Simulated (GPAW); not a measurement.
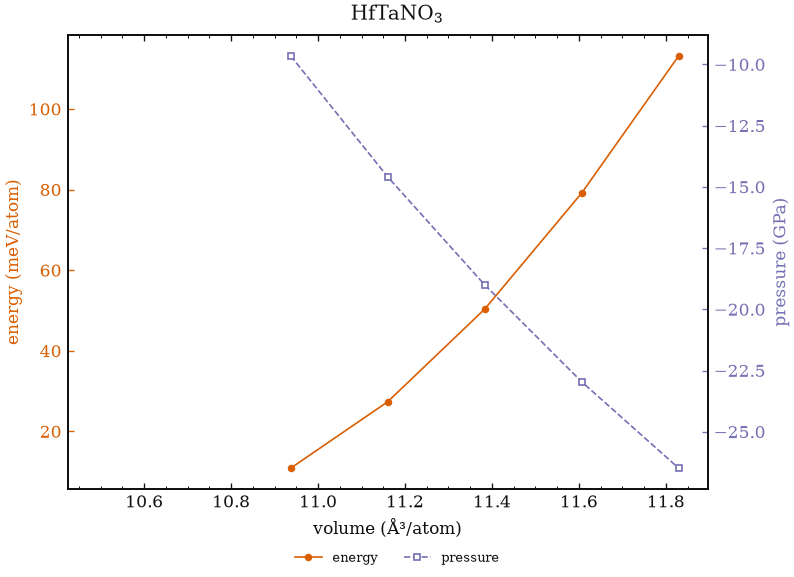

The figure shows the energy and pressure against volume for HfTaNO₃, space group Pmm2 (No. 25).

Structure:
```
CELL_PARAMETERS angstrom
3.52345 0.00000 0.00000
0.00000 3.58959 0.00000
0.00000 0.00000 5.29425
ATOMIC_POSITIONS crystal
Ta 0.50000 0.50000 0.76067
Hf 0.00000 0.00000 0.23807
O 0.00000 0.50000 0.05921
O 0.50000 0.00000 0.43836
O 0.00000 0.50000 0.57461
N 0.50000 0.00000 0.92908
```

Computed with GPAW 26.7.0: PAW DFT in plane waves, on a grid or in atomic orbitals, no spin polarisation; energies at scaled volumes of the given cell, shape and fractions fixed, counted from the fit's minimum, third-order Birch-Murnaghan fit. Level: LDA.

- k mesh: 5×5×4
- occupations: Fermi–Dirac
- smearing width: 0.05 eV
- potentials: GPAW PAW data sets (gpaw data 1.2.1)
- wave cutoff: 800 eV
- program settings: basis pw

The points at volume 10.49 Å³/atom and 10.71 Å³/atom are left out of the plot. What values does the calculation give there?

```tsv
volume (Å³/atom)	energy (meV/atom)	pressure (GPa)
10.49	1	2.01
10.71	2	-4.15
```

Note: shape and atomic fractions are frozen while scaling, which makes layered, chain and framework solids too stiff.

Time and hardware: the LDA equation of state behind this (6 atoms in its input) needed 9.3 min of wall time on one thread of Arm Neoverse V2. The host was shared with other jobs.
